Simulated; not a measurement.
# Monolayer SnO in a field along the normal: induced dipole (PBEsol)

A gate puts a field across monolayer SnO. How large is the induced dipole, and what happens to the gap?

All values are computed: unnamed code, PBEsol, plane waves, no spin–orbit coupling; sawtooth field with a dipole correction, atoms held at their zero-field places, cell area 14.3 Å². The field is the one in the vacuum. Energy changes count from the zero-field run.

| field (V/Å) | dipole (e·Å) | energy change (meV) | gap on the path (eV) |
| --- | --- | --- | --- |
| 0.05 | 0.020 | -0.5 | 2.50 |
| 0.1 | 0.039 | -2.0 | 2.50 |
| 0.2 | ? | ? | ? |
| 0.3 | 0.116 | -17.5 | 2.50 |
| 0.4 | 0.155 | -31.0 | 2.49 |

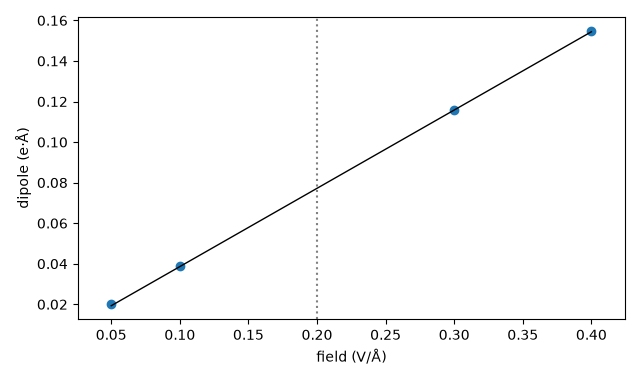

The shown rows (points), the fit (line) and the place of the withheld row (dotted).

**Fit.** A least-squares line through the shown values, as rounded, is dipole = 0.000 + 0.386 × field (V/Å); it misses them by 0.001 e·Å at most. The fit misses the rows by 0.000 e·Å on average, and their plain mean by 0.053 e·Å, so the fit does better. The slope is the electronic polarisability of the cell, α = 0.386 e·Å²/V. It also sets the energy, −αF²/2 for a sheet without a dipole of its own: -30.9 meV at 0.4 V/Å. From the weakest to the strongest field the gap on the path changes by -0.01 eV.

**The withheld row.** The prediction is 0.000 + 0.386 × (0.2) = 0.077 e·Å. The run gave dipole 0.078 e·Å, energy change -7.8 meV, gap on the path 2.50 eV. The miss in dipole is +0.001 e·Å, within the scatter of the fitted rows. The mean of the shown rows would have missed by -0.004 e·Å.

Ions don't move, so the lattice part of the screening is missing; semilocal functionals overestimate polarisabilities somewhat.

Measured cost of this study's runs, whether or not they are used above (SnO, 4 atoms, cutoff 420 eV), all on 4 threads of Arm Neoverse V2, shared host:

| run | level | k-mesh | runs | wall time |
| --- | --- | --- | --- | --- |
| relaxation of atoms | PBEsol+D3(BJ) | 6×6×1 | 1 | 7.7 s |
| SCF, states at listed k-points and DOS | PBEsol | 8×8×1 | 1 | 9.8 s |
| SCF and bands | PBEsol | 8×8×1 | 5 | 9.6 to 10 s each |
